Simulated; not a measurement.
# Geometry relaxation of Si$_{54}$BO (part 1 of 4)

System: Si$_{54}$BO (defect cell, 56 atoms in the cell).
Method: DFT PBE, scalar-relativistic, plane waves, PAW, spin-polarised.

The structure derives from an entry of the Crystallography Open Database. Figures and captions count atoms from 1; the log counts them from 0 in places.

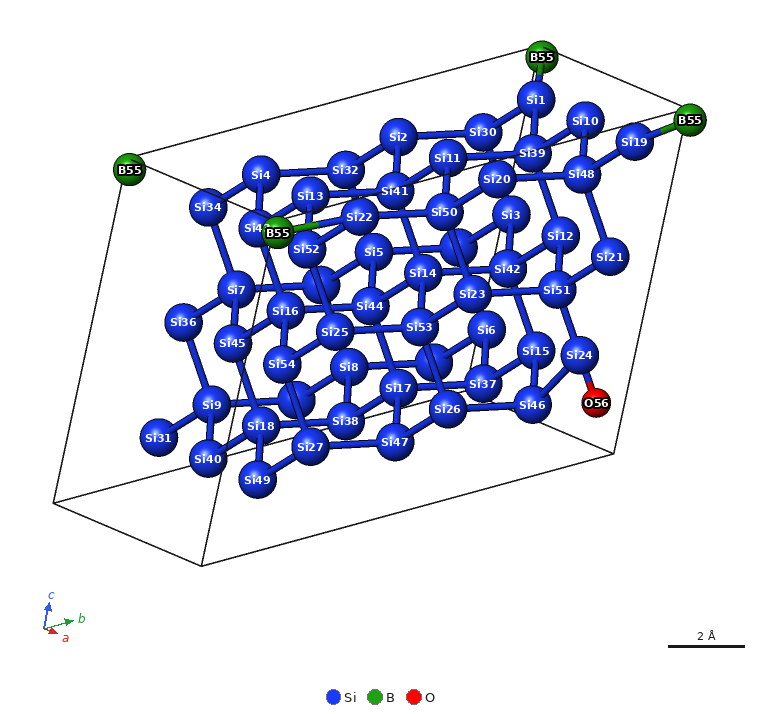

The input geometry (ball-and-stick view of the cell of the calculation, seen slightly off an axis; atoms are numbered from 1 in the order of the input).

Summary

| quantity | value |
| --- | --- |
| outcome | converged |
| electrons treated | 225 |
| free energy | −35052.4423 eV |
| Fermi energy | 6.287 eV |
| gap on the k-point mesh | none (metallic) |
| net moment of the cell | −0.50 μB |
| integrated absolute moment | 0.54 μB |
| final volume | 1104.56 Å³ |
| largest force (length of the vector) at the end | 0.022 eV/Å |
| hardware | 4 threads of Arm Neoverse V2, 24 GiB of memory available, shared host |
| wall time | 15 min (CPU time 59 min) |
| peak memory | 5.6 GiB |

Input
```yaml
crystal:
  lattice:
    - [-8.2045149753, 8.2045149753, 0.0]
    - [0.0, 8.2045149753, -8.2045149753]
    - [-8.2045149753, 0.0, -8.2045149753]
  atoms:
    - { symbol: Si, position: [0.25, 0.9166666667, 0.9166666667] }
    - { symbol: Si, position: [0.25, 0.5833333333, 0.9166666667] }
    - { symbol: Si, position: [0.25, 0.9166666667, 0.5833333333] }
    - { symbol: Si, position: [0.25, 0.25, 0.9166666667] }
    - { symbol: Si, position: [0.25, 0.5833333333, 0.5833333333] }
    - { symbol: Si, position: [0.25, 0.9166666667, 0.25] }
    - { symbol: Si, position: [0.25, 0.25, 0.5833333333] }
    - { symbol: Si, position: [0.25, 0.5833333333, 0.25] }
    - { symbol: Si, position: [0.25, 0.25, 0.25] }
    - { symbol: Si, position: [0.5833333333, 0.9166666667, 0.9166666667] }
    - { symbol: Si, position: [0.5833333333, 0.5833333333, 0.9166666667] }
    - { symbol: Si, position: [0.5833333333, 0.9166666667, 0.5833333333] }
    - { symbol: Si, position: [0.5833333333, 0.25, 0.9166666667] }
    - { symbol: Si, position: [0.5833333333, 0.5833333333, 0.5833333333] }
    - { symbol: Si, position: [0.5833333333, 0.9166666667, 0.25] }
    - { symbol: Si, position: [0.5833333333, 0.25, 0.5833333333] }
    - { symbol: Si, position: [0.5833333333, 0.5833333333, 0.25] }
    - { symbol: Si, position: [0.5833333333, 0.25, 0.25] }
    - { symbol: Si, position: [0.9166666667, 0.9166666667, 0.9166666667] }
    - { symbol: Si, position: [0.9166666667, 0.5833333333, 0.9166666667] }
    - { symbol: Si, position: [0.9166666667, 0.9166666667, 0.5833333333] }
    - { symbol: Si, position: [0.9166666667, 0.25, 0.9166666667] }
    - { symbol: Si, position: [0.9166666667, 0.5833333333, 0.5833333333] }
    - { symbol: Si, position: [0.9, 0.9, 0.3] }
    - { symbol: Si, position: [0.9166666667, 0.25, 0.5833333333] }
    - { symbol: Si, position: [0.9166666667, 0.5833333333, 0.25] }
    - { symbol: Si, position: [0.9166666667, 0.25, 0.25] }
    - { symbol: Si, position: [0.1666666667, 0.8333333333, 0.1666666667] }
    - { symbol: Si, position: [0.1666666667, 0.5, 0.1666666667] }
    - { symbol: Si, position: [0.1666666667, 0.8333333333, 0.8333333333] }
    - { symbol: Si, position: [0.1666666667, 0.1666666667, 0.1666666667] }
    - { symbol: Si, position: [0.1666666667, 0.5, 0.8333333333] }
    - { symbol: Si, position: [0.1666666667, 0.8333333333, 0.5] }
    - { symbol: Si, position: [0.1666666667, 0.1666666667, 0.8333333333] }
    - { symbol: Si, position: [0.1666666667, 0.5, 0.5] }
    - { symbol: Si, position: [0.1666666667, 0.1666666667, 0.5] }
    - { symbol: Si, position: [0.5, 0.8333333333, 0.1666666667] }
    - { symbol: Si, position: [0.5, 0.5, 0.1666666667] }
    - { symbol: Si, position: [0.5, 0.8333333333, 0.8333333333] }
    - { symbol: Si, position: [0.5, 0.1666666667, 0.1666666667] }
    - { symbol: Si, position: [0.5, 0.5, 0.8333333333] }
    - { symbol: Si, position: [0.5, 0.8333333333, 0.5] }
    - { symbol: Si, position: [0.5, 0.1666666667, 0.8333333333] }
    - { symbol: Si, position: [0.5, 0.5, 0.5] }
    - { symbol: Si, position: [0.5, 0.1666666667, 0.5] }
    - { symbol: Si, position: [0.8333333333, 0.8333333333, 0.1666666667] }
    - { symbol: Si, position: [0.8333333333, 0.5, 0.1666666667] }
    - { symbol: Si, position: [0.8333333333, 0.8333333333, 0.8333333333] }
    - { symbol: Si, position: [0.8333333333, 0.1666666667, 0.1666666667] }
    - { symbol: Si, position: [0.8333333333, 0.5, 0.8333333333] }
    - { symbol: Si, position: [0.8333333333, 0.8333333333, 0.5] }
    - { symbol: Si, position: [0.8333333333, 0.1666666667, 0.8333333333] }
    - { symbol: Si, position: [0.8333333333, 0.5, 0.5] }
    - { symbol: Si, position: [0.8333333333, 0.1666666667, 0.5] }
    - { symbol: B, position: [0.0156037406, 0.0059847797, -0.0322728828], spin: 0.5 }
    - { symbol: O, position: [-0.0516666667, -0.0516666667, 0.155] }
  host:
    lattice:
      - [0.0, 2.7348383251, 2.7348383251]
      - [2.7348383251, 0.0, 2.7348383251]
      - [2.7348383251, 2.7348383251, 0.0]
    atoms:
      - { symbol: Si, position: [0.75, 0.75, 0.75] }
      - { symbol: Si, position: [0.5, 0.5, 0.5] }
basis:
  ecutwfc: 420
  xc_grid: 2
kpoints:
  mp_grid: { grid: [2, 2, 2], shift: [0.0, 0.0, 0.0] }
hamiltonian:
  xc: pbe
scf:
  occupations: { method: gaussian, width: 0.01 }
output:
  forces: true
  stress: false
  eigenvalues: true
  populations: true
  charged_corrections:
    defect_position: [0.0, 0.0, 0.0]
    epsilon: [[12.9813, 0.0, 0.0], [0.0, 12.9813, 0.0], [0.0, 0.0, 12.9813]]
  write_density: true
  write_potential: true
  elf: true
  volumetric_format: npy
magnetization:
  spin_polarized: true
relax:
  adjacent_minimum: "off"
  f_tol: 0.025
  max_steps: 60
```

Launched with:
```bash
dft run input.yaml --threads 4 --pin off --max-ram 10240MiB --backend cpu --events-out ev --progress --plain --runs-dir out
```

Output
```
Engine: dft, aarch64-unknown-linux-gnu
Pseudopotentials: kind: paw
Pseudopotential: Si, paw, valence charge 4, recommended cutoff 420 eV (normal), Si.paw
Pseudopotential: B, paw, valence charge 3, recommended cutoff 420 eV (normal), B.paw
Pseudopotential: O, paw, valence charge 6, recommended cutoff 420 eV (normal), O.paw
Functional definition: PBE
  parameter kappa = 0.804
  parameter beta = 0.06672455060314922
  exchange = pbe_x(kappa = kappa, mu = beta*pi^2/3)
  correlation = pbe_c(beta = beta)
Crystal: 56 atoms, lattice volume = 1104.559 Å³
Basis set: ecut = 420 eV, 21595 PW (Γ), exchange–correlation on 160×160×160 points (8 copies of the dense FFT grid, shifted against one another)
Bands: 169, of which v1, the nominal top of the filled ones, is band 113 counted from 1 (112 counted from 0)
Symmetry: 1 space group operations
Space group: P1 (ITA 1), of the structure as read, at distance tolerance 1.0e-4 Å
Magnetic group: BNS 1.1 (UNI 1), of the structure as read, at distance tolerance 1.0e-4 Å
k-points: 8
Non-local potential: Si, projectors of the file, l = 0: 2, l = 1: 2, l = 2: 2
Non-local potential: B, projectors of the file, l = 0: 2, l = 1: 2, l = 2: 1
Non-local potential: O, projectors of the file, l = 0: 2, l = 1: 2, l = 2: 1
PAW form: soft (Blöchl's): semilocal exchange-correlation on the pseudo side does not see the compensation charge
PAW one-centre angular grid: Si, 110 points (default); XC on 64 Gauss nodes
PAW one-centre angular grid: B, 110 points (default); XC on 64 Gauss nodes
PAW one-centre angular grid: O, 110 points (default); XC on 64 Gauss nodes
Initial density: superposition of atomic densities (chi_scale 0.1, normalization cell, long waves kept (reshape's long-wave potential 0.60 eV rms))
Starting moments: Σ|m| = 0.5 μB on 1 of 56 sites
Initial wavefunctions: pseudopotential atomic-orbital guess
Functional: x = pbe(κ = 0.804, μ = 0.2195149727645171), c = pbe(β = 0.06672455060314922)
SCF iter   1: F=—  HF=-35059.141662 eV  |F-HF|=—  |Δ(HF+E_count)|=         —  Δρ=3.01e-2 (↑3.01e-2 ↓2.97e-2)  dr2=1.01e2  dr2_m=1.97e-2  M=0.604 μB ∫|m|=0.632 μB  β_m=0.30  ethr=3.10e-3  ⟨swp⟩=6.0  Hψ=12599  notcnv=0  defer=354
preconditioner: auto → Kerker (q_TF=auto, 2.093 Å⁻¹)  [metal: Δε(μ)=0.003 eV  Ē_g=7.922 eV  σ=0.010 eV  W_gap=0.16  n_scr=168 (ndim 8)  ℏωp=16.7 eV  f_vac=0.000  D(μ)=49.92/eV (n_scr^D=410)]
spin=Collinear: Kerker preconditioning applied to the charge; magnetization (m = ρ↑ − ρ↓) channel mixes plain (no charge-response kernel on spin).
SCF iter   2: F=—  HF=-35051.084187 eV  |F-HF|=—  |Δ(HF+E_count)|=    8.06e0  Δρ=1.89e-2 (↑1.89e-2 ↓1.87e-2)  dr2=3.61e1  dr2_m=1.61e-2  M=0.203 μB ∫|m|=0.287 μB  β_m=0.30  ethr=3.10e-3  ⟨swp⟩=4.2  Hψ=5552  notcnv=0  defer=744
preconditioner: auto → Resta (q_TF=auto, 2.093 Å⁻¹)  ε∞=5.4  [insulator: Δε(μ)=0.012 eV  Ē_g=7.939 eV  σ=0.010 eV  W_gap=0.51  n_scr=168 (ndim 8)  ℏωp=16.7 eV  f_vac=0.000  D(μ)=26.92/eV (n_scr^D=168)  ε∞_Penn≈5.4]
spin=Collinear: Resta preconditioning applied to the charge; magnetization (m = ρ↑ − ρ↓) channel mixes plain (no charge-response kernel on spin).
SCF iter   3: F=—  HF=-35046.010429 eV  |F-HF|=—  |Δ(HF+E_count)|=    5.07e0  Δρ=1.00e-2 (↑1.00e-2 ↓1.00e-2)  dr2=7.72e0  dr2_m=6.86e-3  M=0.182 μB ∫|m|=0.239 μB  β_m=0.30  ethr=3.10e-3  ⟨swp⟩=4.1  Hψ=5115  notcnv=0  defer=774
SCF iter   4: F=—  HF=-35044.478039 eV  |F-HF|=—  |Δ(HF+E_count)|=    1.53e0  Δρ=3.44e-3 (↑3.16e-3 ↓3.44e-3)  dr2=6.57e-1  dr2_m=5.90e-3  M=0.073 μB ∫|m|=0.144 μB  β_m=0.30  ethr=3.10e-3  ⟨swp⟩=3.6  Hψ=4600  notcnv=0  defer=796
SCF iter   5: F=—  HF=-35044.421007 eV  |F-HF|=—  |Δ(HF+E_count)|=   5.70e-2  Δρ=1.71e-3 (↑1.68e-3 ↓1.71e-3)  dr2=1.24e-1  dr2_m=3.75e-3  M=0.092 μB ∫|m|=0.145 μB  β_m=0.30  ethr=2.92e-4  ⟨swp⟩=3.2  Hψ=3588  notcnv=0  defer=794
SCF iter   6: F=—  HF=-35044.448093 eV  |F-HF|=—  |Δ(HF+E_count)|=   2.71e-2  Δρ=1.03e-3 (↑1.03e-3 ↓9.21e-4)  dr2=3.16e-2  dr2_m=2.38e-3  M=0.103 μB ∫|m|=0.143 μB  β_m=0.30  ethr=5.50e-5  ⟨swp⟩=3.1  Hψ=3782  notcnv=0  defer=794
SCF iter   7: F=—  HF=-35044.468113 eV  |F-HF|=—  |Δ(HF+E_count)|=   2.00e-2  Δρ=4.92e-4 (↑4.56e-4 ↓4.92e-4)  dr2=3.66e-3  dr2_m=1.50e-3  M=0.116 μB ∫|m|=0.147 μB  β_m=0.30  ethr=1.40e-5  ⟨swp⟩=3.2  Hψ=3912  notcnv=0  defer=794
SCF iter   8: F=—  HF=-35044.471225 eV  |F-HF|=—  |Δ(HF+E_count)|=   3.11e-3  Δρ=3.63e-4 (↑3.14e-4 ↓3.63e-4)  dr2=6.96e-4  dr2_m=1.01e-3  M=0.137 μB ∫|m|=0.161 μB  β_m=0.30  ethr=1.63e-6  ⟨swp⟩=2.0  Hψ=4665  notcnv=0  defer=794
Mixer restart at iter 8: flushing history
spin-set hold released at iteration 8 (site moments contracting): the magnetisation degrees of freedom join the quasi-Newton model from the next iteration; the mixer history was flushed
SCF iter   9: F=—  HF=-35044.472180 eV  |F-HF|=—  |Δ(HF+E_count)|=   9.55e-4  Δρ=2.91e-4 (↑2.66e-4 ↓2.91e-4)  dr2=3.69e-4  dr2_m=6.99e-4  M=0.157 μB ∫|m|=0.177 μB  β_m=0.59  ethr=3.09e-7  ⟨swp⟩=2.0  Hψ=3691  notcnv=0  defer=794
SCF iter  10: F=—  HF=-35044.474262 eV  |F-HF|=—  |Δ(HF+E_count)|=   2.08e-3  Δρ=1.41e-4 (↑1.02e-4 ↓1.41e-4)  dr2=1.16e-4  dr2_m=1.33e-4  M=0.228 μB ∫|m|=0.245 μB  β_m=0.82  ethr=1.64e-7  ⟨swp⟩=3.0  Hψ=5677  notcnv=0  defer=794
SCF iter  11: F=—  HF=-35044.474564 eV  |F-HF|=—  |Δ(HF+E_count)|=   3.02e-4  Δρ=7.47e-5 (↑7.47e-5 ↓2.82e-5)  dr2=7.60e-5  dr2_m=1.59e-5  M=0.243 μB ∫|m|=0.268 μB  β_m=0.88  ethr=5.15e-8  ⟨swp⟩=3.1  Hψ=4608  notcnv=0  defer=794
SCF iter  12: F=—  HF=-35044.474592 eV  |F-HF|=—  |Δ(HF+E_count)|=   2.76e-5  Δρ=2.79e-5 (↑2.16e-5 ↓2.79e-5)  dr2=4.12e-5  dr2_m=4.88e-7  M=0.246 μB ∫|m|=0.276 μB  β_m=0.74  ethr=3.38e-8  ⟨swp⟩=3.0  Hψ=3786  notcnv=0  defer=794
SCF iter  13: F=—  HF=-35044.474586 eV  |F-HF|=—  |Δ(HF+E_count)|=   5.91e-6  Δρ=5.55e-6 (↑4.98e-6 ↓5.55e-6)  dr2=5.05e-7  dr2_m=1.92e-7  M=0.246 μB ∫|m|=0.277 μB  β_m=0.79  ethr=6.94e-9  ⟨swp⟩=21.6  Hψ=29935  notcnv=0
SCF iter  14: F=—  HF=-35044.474586 eV  |F-HF|=—  |Δ(HF+E_count)|=   3.62e-7  Δρ=2.28e-6 (↑2.16e-6 ↓2.28e-6)  dr2=5.13e-8  dr2_m=4.53e-8  M=0.247 μB ∫|m|=0.277 μB  β_m=0.89  ethr=2.24e-10  ⟨swp⟩=9.6  Hψ=14464  notcnv=0
SCF iter  15: F=-35044.474587 eV  HF=-35044.474587 eV  |F-HF|=1.14e-9  |Δ(HF+E_count)|=   1.22e-7  Δρ=5.18e-7 (↑4.77e-7 ↓5.18e-7)  dr2=8.24e-9  dr2_m=1.95e-9  M=0.247 μB ∫|m|=0.277 μB  ethr=2.28e-11  ⟨swp⟩=9.1  Hψ=14194  notcnv=0
SCF 1 converged in 15 iterations: F = -35044.474587 eV  dr2 = 8.24e-9
  greatest PAW one-centre occupation: 0.905 electrons in one spin orbital (limit 2), on the O atom at site 55 (counted from 0), in its partial waves of l = 0
relax step   1: F+E_penalty+E_count = -35044.47458653 eV  Δ(F+E_penalty+E_count) = +0.000e0 eV  max|allowed force component| = 1.237e1 eV/Å  Δτ_max = 0.0000 Å  (15 SCF iters, dr2 threshold 1.56e-5 eV, accepted)
Initial density: handed on by an earlier stage of this run
Starting moments: Σ|m| = 0.5 μB on 1 of 56 sites; this step starts from the density that it was given
Initial wavefunctions: those handed on with the density
iter 1 solved again at ethr=2.69e-4 eV; its pass at ethr=3.10e-3 eV (dr2=6.04e-1 eV) is discarded
SCF iter   1: F=—  HF=-35048.120025 eV  |F-HF|=—  |Δ(HF+E_count)|=         —  Δρ=3.86e-3 (↑3.86e-3 ↓3.60e-3)  dr2=6.20e-1  dr2_m=3.01e-3  M=0.468 μB ∫|m|=0.483 μB  β_m=0.30  ethr=2.69e-4  ⟨swp⟩=1.0  Hψ=10694  notcnv=0  defer=719
preconditioner: auto → Kerker (q_TF=auto, 2.093 Å⁻¹)  [metal: Δε(μ)=0.006 eV  Ē_g=7.872 eV  σ=0.010 eV  W_gap=0.32  n_scr=168 (ndim 8)  ℏωp=16.7 eV  f_vac=0.000  D(μ)=31.65/eV (n_scr^D=228)]
spin=Collinear: Kerker preconditioning applied to the charge; magnetization (m = ρ↑ − ρ↓) channel mixes plain (no charge-response kernel on spin).
SCF iter   2: F=—  HF=-35048.041461 eV  |F-HF|=—  |Δ(HF+E_count)|=   7.86e-2  Δρ=2.58e-3 (↑2.56e-3 ↓2.58e-3)  dr2=2.95e-1  dr2_m=6.62e-4  M=0.317 μB ∫|m|=0.347 μB  β_m=0.61  ethr=2.69e-4  ⟨swp⟩=2.0  Hψ=1953  notcnv=0  defer=719
preconditioner: auto → Resta (q_TF=auto, 2.093 Å⁻¹)  ε∞=5.5  [insulator: Δε(μ)=0.015 eV  Ē_g=7.872 eV  σ=0.010 eV  W_gap=0.70  n_scr=168 (ndim 8)  ℏωp=16.7 eV  f_vac=0.000  D(μ)=15.98/eV (n_scr^D=64)  ε∞_Penn≈5.5]
spin=Collinear: Resta preconditioning applied to the charge; magnetization (m = ρ↑ − ρ↓) channel mixes plain (no charge-response kernel on spin).
SCF iter   3: F=—  HF=-35047.980939 eV  |F-HF|=—  |Δ(HF+E_count)|=   6.05e-2  Δρ=1.16e-3 (↑1.16e-3 ↓1.08e-3)  dr2=6.57e-2  dr2_m=7.50e-5  M=0.259 μB ∫|m|=0.285 μB  β_m=0.52  ethr=1.31e-4  ⟨swp⟩=2.6  Hψ=3841  notcnv=0  defer=782
SCF iter   4: F=—  HF=-35047.970434 eV  |F-HF|=—  |Δ(HF+E_count)|=   1.05e-2  Δρ=2.07e-4 (↑2.06e-4 ↓2.07e-4)  dr2=1.97e-3  dr2_m=1.90e-5  M=0.250 μB ∫|m|=0.279 μB  β_m=0.64  ethr=2.92e-5  ⟨swp⟩=2.7  Hψ=4631  notcnv=0  defer=798
SCF iter   5: F=—  HF=-35047.970332 eV  |F-HF|=—  |Δ(HF+E_count)|=   1.02e-4  Δρ=7.27e-5 (↑7.04e-5 ↓7.27e-5)  dr2=2.58e-4  dr2_m=1.22e-6  M=0.250 μB ∫|m|=0.281 μB  β_m=0.75  ethr=8.74e-7  ⟨swp⟩=2.8  Hψ=4528  notcnv=0  defer=786
iter 6 did not close the SCF: its close was put off for a magnetic moment that had not settled (scf_convergence_deferred on its scf_iter line)
SCF iter   6: F=-35047.970375 eV  HF=-35047.970376 eV  |F-HF|=1.16e-6  |Δ(HF+E_count)|=   4.36e-5  Δρ=1.91e-5 (↑1.91e-5 ↓1.72e-5)  dr2=2.65e-5  dr2_m=2.95e-7  M=0.250 μB ∫|m|=0.282 μB  β_m=0.83  ethr=4.44e-8  ⟨swp⟩=16.6  Hψ=24385  notcnv=0
SCF iter   7: F=-35047.970383 eV  HF=-35047.970384 eV  |F-HF|=9.86e-7  |Δ(HF+E_count)|=   8.15e-6  Δρ=6.91e-6 (↑6.91e-6 ↓6.54e-6)  dr2=4.44e-6  dr2_m=1.84e-8  M=0.250 μB ∫|m|=0.282 μB  ethr=1.18e-8  ⟨swp⟩=10.1  Hψ=19021  notcnv=0
SCF 2 converged in 7 iterations: F = -35047.970383 eV  dr2 = 4.44e-6
[... from here on the iterations of each SCF are left out, up to the last one ...]
relax step   2: F+E_penalty+E_count = -35047.97038297 eV  Δ(F+E_penalty+E_count) = -3.496e0 eV  max|allowed force component| = 7.397e0 eV/Å  Δτ_max = 0.1978 Å  (7 SCF iters, dr2 threshold 1.00e-4 eV, accepted)
[... from here on the SCF iterations and repeated set-up lines of each step are left out, up to the last step ...]
SCF 3 converged in 12 iterations: F = -35049.971312 eV  dr2 = 4.52e-7
relax step   3: F+E_penalty+E_count = -35049.97131241 eV  Δ(F+E_penalty+E_count) = -2.001e0 eV  max|allowed force component| = 4.955e0 eV/Å  Δτ_max = 0.1945 Å  (12 SCF iters, dr2 threshold 1.00e-4 eV, accepted)
SCF 4 converged in 6 iterations: F = -35050.585735 eV  dr2 = 1.95e-5
```
